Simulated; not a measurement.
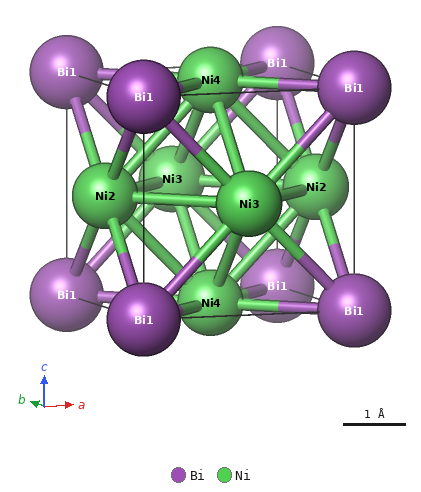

The starting structure (ball-and-stick view of the cell of the calculation, seen slightly off an axis; atoms are numbered from 1 in the order of the input). Near neighbours in the crystal (not all of them lie inside the picture): Bi has 12 Ni at 2.58 Å; Ni has 4 Bi at 2.58 Å and 8 Ni at 2.58 Å.

Run report: Ni$_{3}$Bi, geometry relaxation (part 1 of 2)

The run: geometry relaxation of Ni$_{3}$Bi (4 atoms in the cell). Method and program: DFT PBEsol, scalar-relativistic, plane waves, PAW, no spin polarisation.

The structure was made by swapping elements on the sites of another compound; it need not be a known phase. It belongs to a series of runs on one base structure; here: Al -> Bi on all its sites, cell and atoms relaxed. Figures and captions count atoms from 1; the log counts them from 0 in places.

### The input
```yaml
crystal:
  lattice:
    - [3.6467018714, 0.0, 0.0]
    - [0.0, 3.6467018714, 0.0]
    - [0.0, 0.0, 3.6467018714]
  atoms:
    - { symbol: Bi, position: [0.0, 0.0, 0.0] }
    - { symbol: Ni, position: [0.0, 0.5, 0.5] }
    - { symbol: Ni, position: [0.5, 0.0, 0.5] }
    - { symbol: Ni, position: [0.5, 0.5, 0.0] }
basis:
  ecutwfc: 420
kpoints:
  mp_grid: { grid: [6, 6, 6] }
hamiltonian:
  xc: pbesol
scf:
  occupations: { method: gaussian, width: 0.1 }
output:
  forces: true
  stress: true
  eigenvalues: true
relax:
  adjacent_minimum: "off"
  f_tol: 0.05
  max_steps: 60
  cell: { stress_tol: 0.5 }
```

Machine: 1 thread of Arm Neoverse V2, 112 GiB of memory available, shared host.

Command:
```bash
dft run input.yaml --threads 1 --pin off --max-ram 2560MiB --backend cpu --events-out ev --progress --plain --runs-dir out
```

### Log
```
Engine: dft, aarch64-unknown-linux-gnu
Pseudopotentials: kind: paw
Pseudopotential: Bi, paw, valence charge 15, recommended cutoff 420 eV (normal), Bi.paw
Pseudopotential: Ni, paw, valence charge 18, recommended cutoff 420 eV (normal), Ni.paw
Functional definition: PBEsol
  exchange = pbesol_x
  correlation = pbesol_c
Crystal: 4 atoms, lattice volume = 48.495 Å³
Basis set: ecut = 420 eV, 949 PW (Γ), exchange–correlation on 50×50×50 points (8 copies of the dense FFT grid, shifted against one another)
Bands: 42, of which v1, the nominal top of the filled ones, is band 35 counted from 1 (34 counted from 0)
Symmetry: 48 space group operations
Space group: Pm-3m (ITA 221), of the structure as read, at distance tolerance 3.6e-5 Å
k-points: 20 of 216
Non-local potential: Bi, projectors of the file, l = 0: 2, l = 1: 2, l = 2: 2, l = 3: 2
Non-local potential: Ni, projectors of the file, l = 0: 3, l = 1: 2, l = 2: 3, l = 3: 1
PAW form: soft (Blöchl's): semilocal exchange-correlation on the pseudo side does not see the compensation charge
PAW frozen core: Bi, regenerated for the run's functional, and the local potential with it (the file was generated under x = pbe(κ = 0.804, μ = 0.2195149727645171), c = pbe(β = 0.06672455060314922))
PAW frozen core: Ni, regenerated for the run's functional, and the local potential with it (the file was generated under x = pbe(κ = 0.804, μ = 0.2195149727645171), c = pbe(β = 0.06672455060314922))
PAW one-centre angular grid: Bi, 590 points (default); XC on 64 Gauss nodes
PAW one-centre angular grid: Ni, 590 points (default); XC on 64 Gauss nodes
Initial density: superposition of atomic densities (neutral atoms: chi_scale 0, normalization atom), corrected by the library's trained network
Initial wavefunctions: pseudopotential atomic-orbital guess
Functional: x = pbesol(κ = 0.804, μ = 0.12345679012345678), c = pbesol(β = 0.046)
SCF iter   1: F=—  HF=-29656.104163 eV  |F-HF|=—  |Δ(HF+E_count)|=         —  Δρ=1.70e-2  dr2=6.61e-2  ethr=1.77e-3  ⟨swp⟩=5.8  Hψ=3135  notcnv=0  defer=9
preconditioner: auto → Kerker (q_TF=auto, 2.893 Å⁻¹)  [metal: Δε(μ)=0.091 eV  Ē_g=13.346 eV  σ=0.100 eV  W_gap=0.45  n_scr=18 (ndim 8)  ℏωp=35.8 eV  f_vac=0.000  D(μ)=3.70/eV (n_scr^D=32)]
SCF iter   2: F=—  HF=-29656.090168 eV  |F-HF|=—  |Δ(HF+E_count)|=   1.40e-2  Δρ=4.71e-3  dr2=4.93e-3  ethr=9.59e-5  ⟨swp⟩=2.5  Hψ=1653  notcnv=0  defer=34
SCF iter   3: F=—  HF=-29656.088805 eV  |F-HF|=—  |Δ(HF+E_count)|=   1.36e-3  Δρ=1.58e-3  dr2=8.71e-4  ethr=7.14e-6  ⟨swp⟩=1.8  Hψ=974  notcnv=0  defer=34
SCF iter   4: F=—  HF=-29656.088472 eV  |F-HF|=—  |Δ(HF+E_count)|=   3.34e-4  Δρ=3.57e-4  dr2=1.13e-4  ethr=1.26e-6  ⟨swp⟩=2.0  Hψ=1017  notcnv=0  defer=34
SCF iter   5: F=—  HF=-29656.088437 eV  |F-HF|=—  |Δ(HF+E_count)|=   3.45e-5  Δρ=1.48e-4  dr2=1.74e-5  ethr=1.64e-7  ⟨swp⟩=2.0  Hψ=1038  notcnv=0  defer=34
SCF iter   6: F=—  HF=-29656.088398 eV  |F-HF|=—  |Δ(HF+E_count)|=   3.96e-5  Δρ=3.26e-5  dr2=4.67e-7  ethr=2.52e-8  ⟨swp⟩=2.0  Hψ=1093  notcnv=0  defer=34
SCF iter   7: F=-29656.088398 eV  HF=-29656.088398 eV  |F-HF|=5.71e-9  |Δ(HF+E_count)|=   3.00e-8  Δρ=8.12e-6  dr2=1.98e-8  ethr=1.45e-10  ⟨swp⟩=10.1  Hψ=4516  notcnv=0
SCF 1 converged in 7 iterations: F = -29656.088398 eV  dr2 = 1.98e-8
  greatest PAW one-centre occupation: 1.001 electrons in one spin orbital (limit 2), on the Ni atom at site 2 (counted from 0), in its partial waves of l = 1
relax step   1: F+E_penalty+E_count = -29656.08839756 eV  Δ(F+E_penalty+E_count) = +0.000e0 eV  max|allowed force component| = 2.435e-28 eV/Å  Δτ_max = 0.0000 Å  P = +21.005 GPa  Ω = 48.495 Å³  (7 SCF iters, dr2 threshold 1.00e-7 eV, accepted)
Crystal: 4 atoms, lattice volume = 52.637 Å³
Basis set: ecut = 420 eV, 1021 PW (Γ), exchange–correlation on 50×50×50 points (8 copies of the dense FFT grid, shifted against one another)
Initial density: handed on by an earlier stage of this run
Initial wavefunctions: those handed on with the density
iter 1 solved again at ethr=6.92e-5 eV; its pass at ethr=3.10e-3 eV (dr2=4.77e-2 eV) is discarded
SCF iter   1: F=—  HF=-29656.395860 eV  |F-HF|=—  |Δ(HF+E_count)|=         —  Δρ=6.84e-3  dr2=5.04e-2  ethr=6.92e-5  ⟨swp⟩=2.0  Hψ=4617  notcnv=0
preconditioner: auto → Kerker (q_TF=auto, 2.854 Å⁻¹)  [metal: Δε(μ)=0.071 eV  Ē_g=12.788 eV  σ=0.100 eV  W_gap=0.35  n_scr=18 (ndim 8)  ℏωp=34.3 eV  f_vac=0.000  D(μ)=4.78/eV (n_scr^D=56)]
SCF iter   2: F=—  HF=-29656.387783 eV  |F-HF|=—  |Δ(HF+E_count)|=   8.08e-3  Δρ=4.31e-3  dr2=2.44e-2  ethr=6.92e-5  ⟨swp⟩=1.1  Hψ=841  notcnv=0
SCF iter   3: F=—  HF=-29656.380004 eV  |F-HF|=—  |Δ(HF+E_count)|=   7.78e-3  Δρ=1.35e-3  dr2=1.40e-3  ethr=3.53e-5  ⟨swp⟩=2.0  Hψ=1227  notcnv=0
SCF iter   4: F=—  HF=-29656.379632 eV  |F-HF|=—  |Δ(HF+E_count)|=   3.72e-4  Δρ=3.51e-4  dr2=4.88e-5  ethr=2.03e-6  ⟨swp⟩=2.0  Hψ=1101  notcnv=0
SCF iter   5: F=—  HF=-29656.379672 eV  |F-HF|=—  |Δ(HF+E_count)|=   4.05e-5  Δρ=9.91e-5  dr2=6.39e-6  ethr=7.07e-8  ⟨swp⟩=2.2  Hψ=1298  notcnv=0
SCF iter   6: F=—  HF=-29656.379670 eV  |F-HF|=—  |Δ(HF+E_count)|=   1.81e-6  Δρ=4.40e-5  dr2=1.06e-6  ethr=9.26e-9  ⟨swp⟩=2.0  Hψ=1289  notcnv=0
SCF iter   7: F=-29656.379670 eV  HF=-29656.379670 eV  |F-HF|=6.19e-8  |Δ(HF+E_count)|=   2.25e-7  Δρ=1.51e-5  dr2=1.14e-7  ethr=5.80e-10  ⟨swp⟩=7.0  Hψ=3908  notcnv=0
SCF 2 converged in 7 iterations: F = -29656.379670 eV  dr2 = 1.14e-7
  greatest PAW one-centre occupation: 1.001 electrons in one spin orbital (limit 2), on the Ni atom at site 3 (counted from 0), in its partial waves of l = 1
relax step   2: F+E_penalty+E_count = -29656.37967001 eV  Δ(F+E_penalty+E_count) = -2.913e-1 eV  max|allowed force component| = 5.680e-29 eV/Å  Δτ_max = 0.0000 Å  P = +3.104 GPa  Ω = 52.637 Å³  energy of the carried Pulay correction = -2.192e-3 eV  (7 SCF iters, dr2 threshold 4.00e-7 eV, accepted)
Crystal: 4 atoms, lattice volume = 53.428 Å³
iter 1 solved again at ethr=2.47e-6 eV; its pass at ethr=3.10e-3 eV (dr2=1.70e-3 eV) is discarded
SCF iter   1: F=—  HF=-29656.388607 eV  |F-HF|=—  |Δ(HF+E_count)|=         —  Δρ=1.23e-3  dr2=1.62e-3  ethr=2.47e-6  ⟨swp⟩=2.4  Hψ=4162  notcnv=0
preconditioner: auto → Kerker (q_TF=auto, 2.847 Å⁻¹)  [metal: Δε(μ)=0.024 eV  Ē_g=12.620 eV  σ=0.100 eV  W_gap=0.13  n_scr=18 (ndim 8)  ℏωp=34.1 eV  f_vac=0.000  D(μ)=4.86/eV (n_scr^D=56)]
SCF iter   2: F=—  HF=-29656.388345 eV  |F-HF|=—  |Δ(HF+E_count)|=   2.61e-4  Δρ=7.50e-4  dr2=7.50e-4  ethr=2.35e-6  ⟨swp⟩=1.0  Hψ=840  notcnv=0
SCF iter   3: F=—  HF=-29656.388103 eV  |F-HF|=—  |Δ(HF+E_count)|=   2.42e-4  Δρ=2.98e-4  dr2=6.97e-5  ethr=1.09e-6  ⟨swp⟩=2.2  Hψ=1038  notcnv=0
SCF iter   4: F=—  HF=-29656.388144 eV  |F-HF|=—  |Δ(HF+E_count)|=   4.09e-5  Δρ=8.04e-5  dr2=2.48e-6  ethr=1.01e-7  ⟨swp⟩=2.0  Hψ=1257  notcnv=0
iter 5 did not close the SCF: its close was put off for the readings that it lacked (scf_convergence_deferred on its scf_iter line)
SCF iter   5: F=-29656.388144 eV  HF=-29656.388144 eV  |F-HF|=1.05e-7  |Δ(HF+E_count)|=   6.81e-7  Δρ=2.19e-5  dr2=2.75e-7  ethr=3.60e-9  ⟨swp⟩=2.1  Hψ=1481  notcnv=0
SCF iter   6: F=-29656.388144 eV  HF=-29656.388144 eV  |F-HF|=1.77e-8  |Δ(HF+E_count)|=   5.35e-8  Δρ=6.21e-6  dr2=2.83e-8  ethr=3.99e-10  ⟨swp⟩=3.6  Hψ=3498  notcnv=0
SCF 3 converged in 6 iterations: F = -29656.388144 eV  dr2 = 2.83e-8
relax step   3: F+E_penalty+E_count = -29656.38814358 eV  Δ(F+E_penalty+E_count) = -8.474e-3 eV  max|allowed force component| = 3.234e-29 eV/Å  Δτ_max = 0.0000 Å  P = +0.526 GPa  Ω = 53.428 Å³  energy of the carried Pulay correction = -2.590e-3 eV  (6 SCF iters, dr2 threshold 4.00e-7 eV, accepted)
Crystal: 4 atoms, lattice volume = 53.599 Å³
iter 1 solved again at ethr=9.94e-8 eV; its pass at ethr=3.10e-3 eV (dr2=6.86e-5 eV) is discarded
SCF iter   1: F=—  HF=-29656.388326 eV  |F-HF|=—  |Δ(HF+E_count)|=         —  Δρ=2.59e-4  dr2=7.20e-5  ethr=9.94e-8  ⟨swp⟩=3.0  Hψ=3721  notcnv=0
preconditioner: auto → Kerker (q_TF=auto, 2.846 Å⁻¹)  [metal: Δε(μ)=0.026 eV  Ē_g=12.590 eV  σ=0.100 eV  W_gap=0.15  n_scr=18 (ndim 8)  ℏωp=34.0 eV  f_vac=0.000  D(μ)=4.88/eV (n_scr^D=56)]
SCF iter   2: F=—  HF=-29656.388347 eV  |F-HF|=—  |Δ(HF+E_count)|=   2.15e-5  Δρ=1.58e-4  dr2=3.39e-5  ethr=9.94e-8  ⟨swp⟩=1.0  Hψ=840  notcnv=0
SCF iter   3: F=—  HF=-29656.388337 eV  |F-HF|=—  |Δ(HF+E_count)|=   1.07e-5  Δρ=6.79e-5  dr2=3.30e-6  ethr=4.91e-8  ⟨swp⟩=2.1  Hψ=1054  notcnv=0
iter 4 did not close the SCF: its close was put off for the readings that it lacked (scf_convergence_deferred on its scf_iter line)
SCF iter   4: F=-29656.388336 eV  HF=-29656.388336 eV  |F-HF|=4.79e-8  |Δ(HF+E_count)|=   7.88e-7  Δρ=1.18e-5  dr2=6.94e-8  ethr=4.78e-9  ⟨swp⟩=2.0  Hψ=1121  notcnv=0
iter 5 did not close the SCF: its close was put off for the readings that it lacked (scf_convergence_deferred on its scf_iter line)
SCF iter   5: F=-29656.388336 eV  HF=-29656.388336 eV  |F-HF|=4.54e-9  |Δ(HF+E_count)|=   1.34e-8  Δρ=4.12e-6  dr2=1.05e-8  ethr=1.01e-10  ⟨swp⟩=2.3  Hψ=1402  notcnv=0
SCF iter   6: F=-29656.388336 eV  HF=-29656.388336 eV  |F-HF|=1.11e-9  |Δ(HF+E_count)|=   2.31e-9  Δρ=1.56e-6  dr2=1.54e-9  ethr=1.53e-11  ⟨swp⟩=2.4  Hψ=2699  notcnv=0
SCF 4 converged in 6 iterations: F = -29656.388336 eV  dr2 = 1.54e-9
  greatest PAW one-centre occupation: 1.001 electrons in one spin orbital (limit 2), on the Ni atom at site 1 (counted from 0), in its partial waves of l = 1
relax step   4: F+E_penalty+E_count = -29656.38833594 eV  Δ(F+E_penalty+E_count) = -1.924e-4 eV  max|allowed force component| = 8.415e-30 eV/Å  Δτ_max = 0.0000 Å  P = -0.004 GPa  Ω = 53.599 Å³  energy of the carried Pulay correction = -2.675e-3 eV  (6 SCF iters, dr2 threshold 4.00e-7 eV, accepted)
Basis set: ecut = 420 eV, 1021 PW (Γ), exchange–correlation on 54×54×54 points (8 copies of the dense FFT grid, shifted against one another)
Initial wavefunctions: pseudopotential atomic-orbital guess (no wavefunctions were taken with the density)
iter 1 solved again at ethr=6.05e-8 eV; its pass at ethr=3.10e-3 eV (dr2=4.18e-5 eV) is discarded
SCF iter   1: F=—  HF=-29656.390602 eV  |F-HF|=—  |Δ(HF+E_count)|=         —  Δρ=1.42e-3  dr2=2.70e-5  ethr=6.05e-8  ⟨swp⟩=3.9  Hψ=5636  notcnv=0
preconditioner: auto → Kerker (q_TF=auto, 2.846 Å⁻¹)  [metal: Δε(μ)=0.027 eV  Ē_g=12.588 eV  σ=0.100 eV  W_gap=0.15  n_scr=18 (ndim 8)  ℏωp=34.0 eV  f_vac=0.000  D(μ)=4.87/eV (n_scr^D=56)]
SCF iter   2: F=—  HF=-29656.390901 eV  |F-HF|=—  |Δ(HF+E_count)|=   3.00e-4  Δρ=7.34e-4  dr2=1.02e-5  ethr=3.91e-8  ⟨swp⟩=1.0  Hψ=840  notcnv=0
SCF iter   3: F=—  HF=-29656.391015 eV  |F-HF|=—  |Δ(HF+E_count)|=   1.14e-4  Δρ=4.23e-5  dr2=4.28e-7  ethr=1.48e-8  ⟨swp⟩=1.1  Hψ=841  notcnv=0
SCF iter   4: F=—  HF=-29656.391016 eV  |F-HF|=—  |Δ(HF+E_count)|=   1.10e-6  Δρ=3.29e-6  dr2=2.06e-9  ethr=6.20e-10  ⟨swp⟩=2.1  Hψ=1476  notcnv=0
iter 5 did not close the SCF: its close was put off for the readings that it lacked (scf_convergence_deferred on its scf_iter line)
SCF iter   5: F=-29656.391016 eV  HF=-29656.391016 eV  |F-HF|=4.45e-9  |Δ(HF+E_count)|=   2.04e-8  Δρ=5.87e-6  dr2=3.35e-9  ethr=2.99e-12  ⟨swp⟩=2.4  Hψ=1561  notcnv=0
SCF iter   6: F=-29656.391016 eV  HF=-29656.391016 eV  |F-HF|=2.80e-10  |Δ(HF+E_count)|=   5.24e-9  Δρ=9.41e-7  dr2=3.17e-10  ethr=2.99e-12  ⟨swp⟩=3.0  Hψ=3118  notcnv=0
SCF 5 converged in 6 iterations: F = -29656.391016 eV  dr2 = 3.17e-10
relax step   5: F+E_penalty+E_count = -29656.39101636 eV  Δ(F+E_penalty+E_count) = -2.680e-3 eV  max|allowed force component| = 1.104e-29 eV/Å  Δτ_max = 0.0000 Å  P = +0.035 GPa  Ω = 53.599 Å³  stress off target by 3.50e-2 GPa  SCF on the basis re-selected at this cell (its energy is not comparable with the rows above)  (6 SCF iters)
```

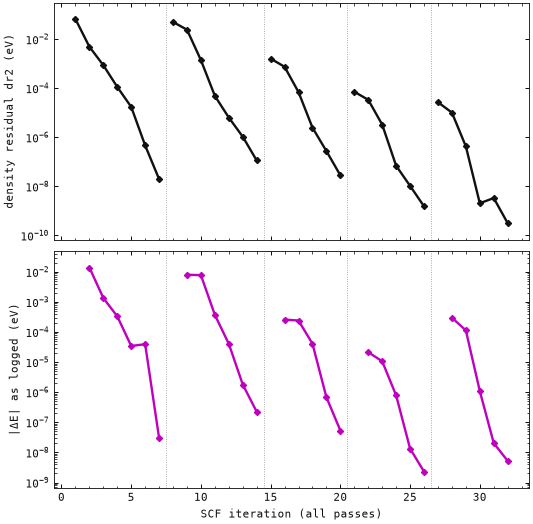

Convergence of the self-consistent field: density residual dr2 and size of the energy change against the SCF iteration. The dotted lines part the SCF passes of the relaxation: geometry steps, rejected trials and re-solves on a re-selected basis. The 5 passes take 6 to 7 iterations each, 32 in all.

Run time: the PBEsol cell relaxation behind this (4 atoms in its input) took 13 s (wall time) on one thread of Arm Neoverse V2. The machine was shared, so the time is rough. The program was a development build.
